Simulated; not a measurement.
# Molecular dynamics, with input and output: C$_{3}$H$_{8}$SSi (part 1 of 2)

C$_{3}$H$_{8}$SSi, computed with UKS BLYP/6-31G*.

The geometry comes from this level: PBE0-D4/def2-TZVP.

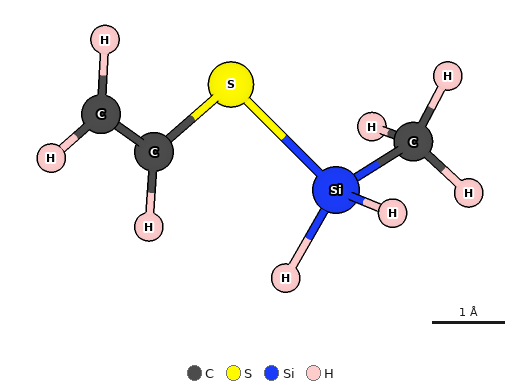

Fig. 1: The starting structure (ball-and-stick view, seen at a tilt). Bond lengths as drawn: C–C 1.33 Å, C–H 1.08 to 1.09 Å, C–S 1.76 Å, C–Si 1.86 Å, H–Si 1.49 Å and S–Si 2.14 Å.

Input:
```yaml
crystal:
  periodic: [false, false, false]
  atoms:
    - {symbol: C, position_ang: [-0.845467, 2.500764, 1.690784]}
    - {symbol: C, position_ang: [-0.551259, 1.709603, 0.667598]}
    - {symbol: S, position_ang: [0.690687, 0.466153, 0.737812]}
    - {symbol: Si, position_ang: [-0.112963, -0.930223, -0.672731]}
    - {symbol: C, position_ang: [1.213164, -2.190296, -1.025141]}
    - {symbol: H, position_ang: [-0.369893, 2.389607, 2.658421]}
    - {symbol: H, position_ang: [-1.573644, 3.294791, 1.575182]}
    - {symbol: H, position_ang: [-1.039936, 1.838879, -0.294098]}
    - {symbol: H, position_ang: [-0.503887, -0.173891, -1.894701]}
    - {symbol: H, position_ang: [-1.336322, -1.580760, -0.130706]}
    - {symbol: H, position_ang: [0.845692, -2.933765, -1.736713]}
    - {symbol: H, position_ang: [1.505316, -2.711720, -0.111062]}
    - {symbol: H, position_ang: [2.099012, -1.713942, -1.449545]}
basis:
  gaussian: {orbitals: "6-31G*"}
magnetization: {spin_polarized: true, initial_magnetization: 0}
hamiltonian: {xc: {name: BLYP}}
md: {timestep: 0.5 fs, n_steps: 30, ensemble: nvt_langevin, temperature: 700, initial_velocities: maxwell_boltzmann, friction: 0.01, seed: 840}
```

Hardware: 4 threads of Arm Neoverse V2, 23 GiB of memory available, shared host.

Command:
```bash
dft run in.yaml --threads 4 --pin off --events-out ev --progress --plain --max-ram 10444MiB
```

Output:
```
Functional definition: BLYP
  name "BLYP"
  cite "Becke, Phys. Rev. A 38, 3098 (1988) doi:10.1103/PhysRevA.38.3098"
  cite "Lee, Yang & Parr, Phys. Rev. B 37, 785 (1988) doi:10.1103/PhysRevB.37.785"
  parameter beta = 0.0042
  parameter a = 0.04918
  parameter b = 0.132
  parameter c = 0.2533
  parameter d = 0.349
  exchange = b88_x(beta = beta)
  correlation = lyp_c(a = a, b = b, c = c, d = d)
1269 factors; their error is unknown
mean field evaluation 1: about -21939.4422 eV, gradient 4.9e1 eV
mean field evaluation 2: about -21924.0485 eV, gradient 6.9e1 eV
mean field evaluation 4: about -21950.9516 eV, gradient 8.2e0 eV
mean field evaluation 8: about -21951.3254 eV, gradient 1.8e-1 eV
mean field evaluation 16: about -21951.2242 eV, gradient 3.0e-4 eV
mean field -21951.22424182 eV, -806.6926118126 hartree, gradient 1.8e-5 eV, S^2 0.000000; 0 other end points of the search recorded, 0 dependent functions left out
the calculation of the forces begins
reference -21951.22458497 eV, -806.6926244233 hartree; 28, 28 occupied and 71, 71 virtual orbitals, 1269 factors
md step     0: t =     0.00 fs  T =   646.2 K  F+E_penalty+E_count = -21951.22424182 eV  E_kin = 1.085784 eV  (32 SCF iters)
these checks for a lower state are left out or cut short: starts, cluster_reference, orbital_swaps, neighbouring_geometries, increment
1269 factors; their error is unknown
mean field -21951.19894918 eV, -806.6916823252 hartree, gradient 1.6e-5 eV, S^2 0.000000; 0 other end points of the search recorded, 0 dependent functions left out
the calculation of the forces begins
reference -21951.19929211 eV, -806.6916949279 hartree; 28, 28 occupied and 71, 71 virtual orbitals, 1269 factors
md step     1: t =     0.50 fs  T =   608.9 K  F+E_penalty+E_count = -21951.19894918 eV  E_kin = 1.023164 eV  (33 SCF iters)
[... from here on the SCF iterations and repeated set-up lines of each step are left out, up to the last step ...]
md step     2: t =     1.00 fs  T =   568.2 K  F+E_penalty+E_count = -21951.13871116 eV  E_kin = 0.954781 eV  (33 SCF iters)
md step     3: t =     1.50 fs  T =   529.0 K  F+E_penalty+E_count = -21951.06573630 eV  E_kin = 0.888891 eV  (33 SCF iters)
md step     4: t =     2.00 fs  T =   484.0 K  F+E_penalty+E_count = -21951.00618485 eV  E_kin = 0.813220 eV  (33 SCF iters)
md step     5: t =     2.50 fs  T =   502.0 K  F+E_penalty+E_count = -21950.97956052 eV  E_kin = 0.843512 eV  (33 SCF iters)
md step     6: t =     3.00 fs  T =   484.6 K  F+E_penalty+E_count = -21950.98586044 eV  E_kin = 0.814321 eV  (33 SCF iters)
md step     7: t =     3.50 fs  T =   496.9 K  F+E_penalty+E_count = -21951.01142197 eV  E_kin = 0.834974 eV  (34 SCF iters)
md step     8: t =     4.00 fs  T =   511.4 K  F+E_penalty+E_count = -21951.03618561 eV  E_kin = 0.859380 eV  (34 SCF iters)
md step     9: t =     4.50 fs  T =   498.0 K  F+E_penalty+E_count = -21951.04478992 eV  E_kin = 0.836774 eV  (34 SCF iters)
md step    10: t =     5.00 fs  T =   510.8 K  F+E_penalty+E_count = -21951.03568982 eV  E_kin = 0.858341 eV  (33 SCF iters)
md step    11: t =     5.50 fs  T =   492.6 K  F+E_penalty+E_count = -21951.00807821 eV  E_kin = 0.827800 eV  (33 SCF iters)
md step    12: t =     6.00 fs  T =   467.8 K  F+E_penalty+E_count = -21950.96358557 eV  E_kin = 0.785998 eV  (34 SCF iters)
md step    13: t =     6.50 fs  T =   470.9 K  F+E_penalty+E_count = -21950.90733293 eV  E_kin = 0.791286 eV  (34 SCF iters)
md step    14: t =     7.00 fs  T =   414.6 K  F+E_penalty+E_count = -21950.84271980 eV  E_kin = 0.696646 eV  (33 SCF iters)
md step    15: t =     7.50 fs  T =   376.2 K  F+E_penalty+E_count = -21950.78241983 eV  E_kin = 0.632194 eV  (34 SCF iters)
md step    16: t =     8.00 fs  T =   330.1 K  F+E_penalty+E_count = -21950.74034686 eV  E_kin = 0.554688 eV  (34 SCF iters)
md step    17: t =     8.50 fs  T =   307.7 K  F+E_penalty+E_count = -21950.72176094 eV  E_kin = 0.517132 eV  (34 SCF iters)
md step    18: t =     9.00 fs  T =   326.6 K  F+E_penalty+E_count = -21950.72812171 eV  E_kin = 0.548849 eV  (34 SCF iters)
md step    19: t =     9.50 fs  T =   338.5 K  F+E_penalty+E_count = -21950.76153026 eV  E_kin = 0.568843 eV  (34 SCF iters)
md step    20: t =    10.00 fs  T =   399.5 K  F+E_penalty+E_count = -21950.81484578 eV  E_kin = 0.671345 eV  (34 SCF iters)
md step    21: t =    10.50 fs  T =   431.4 K  F+E_penalty+E_count = -21950.86610914 eV  E_kin = 0.724843 eV  (34 SCF iters)
md step    22: t =    11.00 fs  T =   468.5 K  F+E_penalty+E_count = -21950.88965100 eV  E_kin = 0.787279 eV  (34 SCF iters)
md step    23: t =    11.50 fs  T =   456.3 K  F+E_penalty+E_count = -21950.86446122 eV  E_kin = 0.766753 eV  (34 SCF iters)
md step    24: t =    12.00 fs  T =   398.3 K  F+E_penalty+E_count = -21950.79047363 eV  E_kin = 0.669342 eV  (34 SCF iters)
md step    25: t =    12.50 fs  T =   337.9 K  F+E_penalty+E_count = -21950.68644982 eV  E_kin = 0.567765 eV  (34 SCF iters)
md step    26: t =    13.00 fs  T =   304.7 K  F+E_penalty+E_count = -21950.58088355 eV  E_kin = 0.512008 eV  (34 SCF iters)
md step    27: t =    13.50 fs  T =   268.3 K  F+E_penalty+E_count = -21950.51311969 eV  E_kin = 0.450825 eV  (34 SCF iters)
md step    28: t =    14.00 fs  T =   245.9 K  F+E_penalty+E_count = -21950.50992920 eV  E_kin = 0.413126 eV  (33 SCF iters)
md step    29: t =    14.50 fs  T =   283.1 K  F+E_penalty+E_count = -21950.56343794 eV  E_kin = 0.475646 eV  (34 SCF iters)
these checks for a lower state are left out or cut short: starts, cluster_reference, orbital_swaps, neighbouring_geometries, increment
1269 factors; their error is unknown
mean field -21950.64223383 eV, -806.6712234134 hartree, gradient 1.9e-5 eV, S^2 0.000000; 0 other end points of the search recorded, 0 dependent functions left out
the calculation of the forces begins
reference -21950.64258880 eV, -806.6712364585 hartree; 28, 28 occupied and 71, 71 virtual orbitals, 1269 factors
1269 factors; their error is unknown
mean field evaluation 256: about -21950.2767 eV, gradient 9.3e0 eV
mean field -21950.64223383 eV, -806.6712234134 hartree, gradient 2.2e-5 eV, S^2 0.000000; 1 other end points of the search recorded, 0 dependent functions left out
the calculation of the forces begins
reference -21950.64258880 eV, -806.6712364585 hartree; 28, 28 occupied and 71, 71 virtual orbitals, 1269 factors
md step    30: t =    15.00 fs  T =   318.8 K  F+E_penalty+E_count = -21950.64223383 eV  E_kin = 0.535714 eV  (34 SCF iters)
```

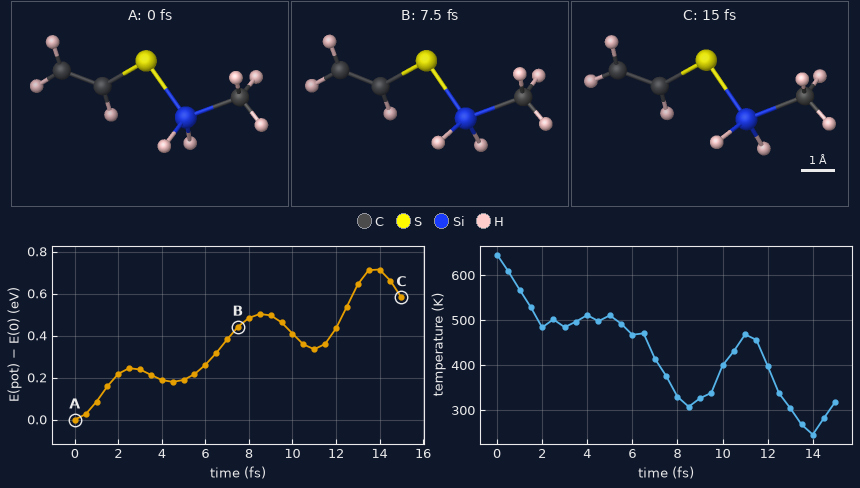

Fig. 2: Frames of the molecular dynamics (ball-and-stick, seen at a tilt) above the curves, on which the letters mark them. The trajectory kept here has 31 frames over 15 fs. The temperature starts at 646 K, ranges from 246 to 646 K and averages 349 K over the second half. The potential energy ends 0.582 eV above its first value. After an unweighted best fit of the last frame on the first, the root-mean-square displacement is 0.22 Å, and H9 has moved furthest (0.47 Å).

```
Total energy: -21950.64258880 eV, -806.6712364585 hartree
Atom 0 at    -0.937950     2.515655     1.846596 Å, force     2.892314    -2.969441     0.255851 eV/Å
Atom 1 at    -0.630122     1.828696     0.700895 Å, force    -0.067220     0.210753     1.023995 eV/Å
Atom 2 at     0.715659     0.510186     0.716867 Å, force    -0.901633     0.905420    -0.792119 eV/Å
Atom 3 at    -0.158410    -0.965471    -0.691974 Å, force     1.841835    -1.145689    -0.021594 eV/Å
Atom 4 at     1.338758    -2.288180    -1.105146 Å, force    -1.630893     0.692935    -1.554190 eV/Å
Atom 5 at    -0.383780     2.242898     2.818172 Å, force    -0.825258     0.429673    -1.285986 eV/Å
Atom 6 at    -1.613426     3.298598     1.904071 Å, force    -1.544158     1.680283    -0.116532 eV/Å
Atom 7 at    -1.147359     2.058070    -0.256402 Å, force     0.445450    -0.245266     0.353635 eV/Å
Atom 8 at    -0.526859    -0.614194    -2.093740 Å, force    -0.288644     0.588459     0.059514 eV/Å
Atom 9 at    -1.312914    -1.424656     0.106827 Å, force    -0.376787    -0.424105    -0.196334 eV/Å
Atom 10 at     1.013608    -3.090231    -1.851381 Å, force    -0.002252     1.024197     0.488087 eV/Å
Atom 11 at     1.648173    -2.854565    -0.264452 Å, force     0.765788    -0.380898     1.319365 eV/Å
Atom 12 at     2.163539    -1.703585    -1.588173 Å, force    -0.308544    -0.366321     0.466309 eV/Å
Dipole moment:    -0.182123    -0.076122    -0.171453 e Å
```

Trajectory as extended XYZ (Å, eV, eV/Å), 31 frames, from step=0 to step=30:
```
13
Properties=species:S:1:pos:R:3:forces:R:3 step=0 time_fs=0.0 energy=-21951.22424 temperature=646.2
C    -0.8455    2.5008    1.6908   -0.2084   0.4738   0.5816
C    -0.5513    1.7096    0.6676   -0.2146  -0.0405  -0.5429
S     0.6907    0.4662    0.7378    0.8618  -0.2619   0.3688
Si   -0.1130   -0.9302   -0.6727   -0.3137  -0.0640  -0.1508
C     1.2132   -2.1903   -1.0251    0.0728  -0.1092  -0.0490
H    -0.3699    2.3896    2.6584    0.1135   0.0123   0.3268
H    -1.5736    3.2948    1.5752   -0.2243   0.2828   0.0099
H    -1.0399    1.8389   -0.2941   -0.1519   0.0777  -0.2983
H    -0.5039   -0.1739   -1.8947   -0.0814   0.0717  -0.1775
H    -1.3363   -1.5808   -0.1307   -0.1869  -0.1040   0.0358
H     0.8457   -2.9338   -1.7367   -0.0767  -0.2583  -0.2265
H     1.5053   -2.7117   -0.1111    0.1182  -0.1896   0.2604
H     2.0990   -1.7139   -1.4495    0.2915   0.1092  -0.1381
13
Properties=species:S:1:pos:R:3:forces:R:3 step=1 time_fs=0.5 energy=-21951.19895 temperature=608.9
C    -0.8477    2.4996    1.6950    0.3271   0.1569   1.1681
C    -0.5551    1.7177    0.6702    0.1995  -0.4319  -0.3507
S     0.6919    0.4659    0.7366    0.7688  -0.1409   0.3457
Si   -0.1153   -0.9308   -0.6729   -0.2330  -0.1457  -0.1963
C     1.2182   -2.1945   -1.0282   -0.2913   0.1517  -0.7311
H    -0.3685    2.3997    2.6739   -0.0096  -0.0364  -0.0203
H    -1.5642    3.2786    1.5881   -0.7356   0.8316  -0.0911
H    -1.0312    1.8417   -0.2854   -0.3655   0.1564  -0.6342
H    -0.4949   -0.1883   -1.9110   -0.1070   0.0553  -0.1039
H    -1.3372   -1.5747   -0.1098   -0.1414  -0.0813  -0.0327
H     0.8520   -2.9400   -1.7502   -0.0073  -0.0997  -0.0360
H     1.5115   -2.7001   -0.1300    0.2942  -0.5705   0.8484
H     2.1005   -1.7147   -1.4538    0.3011   0.1544  -0.1659
13
Properties=species:S:1:pos:R:3:forces:R:3 step=2 time_fs=1.0 energy=-21951.13871 temperature=568.2
C    -0.8499    2.4983    1.6995    0.8445  -0.1496   1.7232
C    -0.5590    1.7259    0.6728    0.5729  -0.7947  -0.2026
S     0.6931    0.4657    0.7358    0.6767  -0.0226   0.3179
Si   -0.1177   -0.9311   -0.6727   -0.1566  -0.2330  -0.2427
C     1.2231   -2.1989   -1.0313   -0.6067   0.4041  -1.3454
H    -0.3666    2.4078    2.6898   -0.1344  -0.0816  -0.3572
H    -1.5569    3.2641    1.6009   -1.2241   1.3562  -0.1739
H    -1.0239    1.8457   -0.2785   -0.5441   0.2223  -0.9183
H    -0.4867   -0.2035   -1.9274   -0.1305   0.0410  -0.0257
H    -1.3381   -1.5692   -0.0892   -0.0930  -0.0568  -0.1022
H     0.8580   -2.9457   -1.7633    0.0554   0.0369   0.1414
H     1.5189   -2.6905   -0.1455    0.4526  -0.9096   1.3705
H     2.1032   -1.7157   -1.4576    0.2873   0.1876  -0.1850
13
Properties=species:S:1:pos:R:3:forces:R:3 step=3 time_fs=1.5 energy=-21951.06574 temperature=529.0
C    -0.8519    2.4972    1.7044    1.2768  -0.3774   2.2228
C    -0.5629    1.7339    0.6756    0.8856  -1.1255  -0.1524
S     0.6942    0.4656    0.7352    0.5893   0.0871   0.2867
Si   -0.1202   -0.9312   -0.6726   -0.0805  -0.3221  -0.2840
C     1.2279   -2.2031   -1.0342   -0.8158   0.6199  -1.8243
H    -0.3642    2.4161    2.7053   -0.2495  -0.1292  -0.6631
H    -1.5523    3.2522    1.6130   -1.6359   1.7962  -0.2352
H    -1.0176    1.8506   -0.2744   -0.6704   0.2725  -1.1012
H    -0.4797   -0.2193   -1.9436   -0.1506   0.0295   0.0539
H    -1.3388   -1.5642   -0.0693   -0.0462  -0.0335  -0.1705
H     0.8650   -2.9509   -1.7755    0.1027   0.1465   0.2936
H     1.5280   -2.6844   -0.1573    0.5682  -1.1597   1.7527
H     2.1079   -1.7167   -1.4615    0.2264   0.1958  -0.1791
13
Properties=species:S:1:pos:R:3:forces:R:3 step=4 time_fs=2.0 energy=-21951.00618 temperature=484.0
C    -0.8538    2.4961    1.7094    1.5258  -0.4390   2.5942
C    -0.5665    1.7415    0.6782    1.1186  -1.3981  -0.1794
S     0.6954    0.4657    0.7347    0.5043   0.1847   0.2470
Si   -0.1228   -0.9313   -0.6728   -0.0176  -0.4230  -0.3037
C     1.2329   -2.2072   -1.0371   -0.9397   0.7282  -2.1375
H    -0.3617    2.4254    2.7182   -0.3312  -0.1864  -0.8848
H    -1.5509    3.2452    1.6248   -1.8812   2.0520  -0.2717
H    -1.0134    1.8572   -0.2724   -0.7405   0.3009  -1.1840
H    -0.4735   -0.2357   -1.9597   -0.1700   0.0241   0.1278
H    -1.3403   -1.5602   -0.0501    0.0141  -0.0026  -0.2447
H     0.8726   -2.9576   -1.7870    0.1489   0.2671   0.4449
H     1.5380   -2.6825   -0.1652    0.6273  -1.2908   1.9459
H     2.1136   -1.7172   -1.4660    0.1412   0.1829  -0.1541
13
Properties=species:S:1:pos:R:3:forces:R:3 step=5 time_fs=2.5 energy=-21950.97956 temperature=502.0
C    -0.8560    2.4945    1.7149    1.5332  -0.2746   2.8343
C    -0.5699    1.7491    0.6805    1.2755  -1.6172  -0.2832
S     0.6967    0.4661    0.7341    0.4196   0.2718   0.2000
Si   -0.1256   -0.9314   -0.6733    0.0360  -0.5359  -0.2937
C     1.2377   -2.2112   -1.0404   -0.9663   0.7268  -2.1732
H    -0.3599    2.4356    2.7285   -0.3782  -0.2542  -1.0235
H    -1.5534    3.2436    1.6363   -1.9039   2.0656  -0.2825
H    -1.0111    1.8657   -0.2727   -0.7550   0.3099  -1.1637
H    -0.4679   -0.2523   -1.9746   -0.1913   0.0264   0.1893
H    -1.3425   -1.5582   -0.0314    0.0883   0.0373  -0.3256
H     0.8794   -2.9638   -1.7970    0.1858   0.3573   0.5647
H     1.5503   -2.6841   -0.1681    0.5985  -1.2791   1.8880
H     2.1194   -1.7179   -1.4704    0.0579   0.1661  -0.1308
13
Properties=species:S:1:pos:R:3:forces:R:3 step=6 time_fs=3.0 energy=-21950.98586 temperature=484.6
C    -0.8578    2.4927    1.7212    1.3315   0.0748   2.9689
C    -0.5728    1.7563    0.6830    1.3406  -1.7832  -0.5169
S     0.6981    0.4665    0.7334    0.3447   0.3537   0.1552
Si   -0.1282   -0.9315   -0.6737    0.0916  -0.6399  -0.2843
C     1.2422   -2.2153   -1.0443   -0.8773   0.6285  -1.9460
H    -0.3589    2.4457    2.7370   -0.3941  -0.3257  -1.0946
H    -1.5593    3.2462    1.6481   -1.7361   1.8734  -0.2753
H    -1.0111    1.8755   -0.2758   -0.6971   0.2966  -0.9937
H    -0.4634   -0.2687   -1.9884   -0.2103   0.0299   0.2482
H    -1.3435   -1.5557   -0.0130    0.1473   0.0685  -0.3997
H     0.8857   -2.9700   -1.8052    0.2136   0.4219   0.6491
H     1.5648   -2.6889   -0.1667    0.4819  -1.1348   1.5969
H     2.1257   -1.7179   -1.4740   -0.0361   0.1363  -0.1078
13
Properties=species:S:1:pos:R:3:forces:R:3 step=7 time_fs=3.5 energy=-21951.01142 temperature=496.9
C    -0.8588    2.4906    1.7282    0.9465   0.5689   3.0024
C    -0.5753    1.7629    0.6857    1.3329  -1.8935  -0.8254
S     0.6993    0.4671    0.7326    0.2847   0.4283   0.1143
Si   -0.1304   -0.9316   -0.6736    0.1544  -0.7376  -0.2795
C     1.2461   -2.2192   -1.0484   -0.7262   0.4306  -1.5347
H    -0.3592    2.4542    2.7441   -0.3788  -0.3932  -1.1034
H    -1.5683    3.2523    1.6600   -1.4042   1.5055  -0.2545
H    -1.0134    1.8861   -0.2808   -0.5890   0.2666  -0.7224
H    -0.4593   -0.2855   -2.0010   -0.2286   0.0388   0.2991
H    -1.3425   -1.5526    0.0046    0.1814   0.0871  -0.4604
H     0.8917   -2.9761   -1.8129    0.2379   0.4820   0.7214
H     1.5813   -2.6972   -0.1621    0.2976  -0.8940   1.1377
H     2.1307   -1.7173   -1.4771   -0.1085   0.1106  -0.0944
13
Properties=species:S:1:pos:R:3:forces:R:3 step=8 time_fs=4.0 energy=-21951.03619 temperature=511.4
C    -0.8595    2.4881    1.7357    0.4575   1.1202   2.9309
C    -0.5777    1.7691    0.6879    1.2793  -1.9536  -1.1448
S     0.7003    0.4678    0.7317    0.2312   0.4965   0.0733
Si   -0.1323   -0.9315   -0.6735    0.2337  -0.8405  -0.2775
C     1.2502   -2.2230   -1.0529   -0.5614   0.1857  -1.0151
H    -0.3605    2.4601    2.7495   -0.3402  -0.4498  -1.0554
H    -1.5787    3.2618    1.6707   -0.9783   1.0391  -0.2229
H    -1.0171    1.8972   -0.2873   -0.4539   0.2277  -0.4007
H    -0.4554   -0.3039   -2.0130   -0.2486   0.0574   0.3396
H    -1.3397   -1.5498    0.0211    0.1952   0.0971  -0.5091
H     0.8971   -2.9819   -1.8198    0.2563   0.5293   0.7744
H     1.5980   -2.7083   -0.1548    0.0791  -0.6032   0.5977
H     2.1350   -1.7171   -1.4800   -0.1500   0.0941  -0.0904
13
Properties=species:S:1:pos:R:3:forces:R:3 step=9 time_fs=4.5 energy=-21951.04479 temperature=498.0
C    -0.8604    2.4859    1.7434   -0.0305   1.6126   2.7510
C    -0.5800    1.7752    0.6896    1.1940  -1.9676  -1.4415
S     0.7013    0.4686    0.7309    0.1790   0.5619   0.0299
Si   -0.1341   -0.9316   -0.6734    0.3237  -0.9274  -0.2872
C     1.2542   -2.2269   -1.0576   -0.3671  -0.0183  -0.4983
H    -0.3618    2.4632    2.7522   -0.2829  -0.4903  -0.9475
H    -1.5904    3.2723    1.6809   -0.5544   0.5775  -0.1879
H    -1.0218    1.9083   -0.2954   -0.3066   0.1830  -0.0555
H    -0.4515   -0.3229   -2.0253   -0.2671   0.0767   0.3833
H    -1.3358   -1.5459    0.0367    0.1940   0.0970  -0.5488
H     0.9028   -2.9875   -1.8246    0.2594   0.5488   0.7895
H     1.6140   -2.7207   -0.1470   -0.1320  -0.3209   0.0886
H     2.1405   -1.7177   -1.4830   -0.2095   0.0670  -0.0755
13
Properties=species:S:1:pos:R:3:forces:R:3 step=10 time_fs=5.0 energy=-21951.03569 temperature=510.8
C    -0.8616    2.4840    1.7513   -0.5012   2.0233   2.4549
C    -0.5821    1.7806    0.6904    1.0817  -1.9085  -1.6209
S     0.7021    0.4697    0.7302    0.1299   0.6185  -0.0204
Si   -0.1358   -0.9317   -0.6734    0.4139  -1.0027  -0.2959
C     1.2582   -2.2310   -1.0622   -0.1656  -0.1676   0.0085
H    -0.3629    2.4640    2.7533   -0.2141  -0.5165  -0.8005
H    -1.6047    3.2830    1.6917   -0.1304   0.1211  -0.1534
H    -1.0283    1.9195   -0.3029   -0.1662   0.1330   0.2549
H    -0.4479   -0.3410   -2.0370   -0.2823   0.0933   0.4280
H    -1.3326   -1.5408    0.0514    0.1912   0.0928  -0.5850
H     0.9095   -2.9911   -1.8283    0.2406   0.5236   0.7652
H     1.6312   -2.7338   -0.1394   -0.3355  -0.0565  -0.3769
H     2.1456   -1.7186   -1.4866   -0.2620   0.0461  -0.0586
```

Time and hardware: the run behind this (13 atoms in its input) needed 52 s (wall time) on 4 threads of Arm Neoverse V2. The machine was shared with other jobs. The program was a development build.
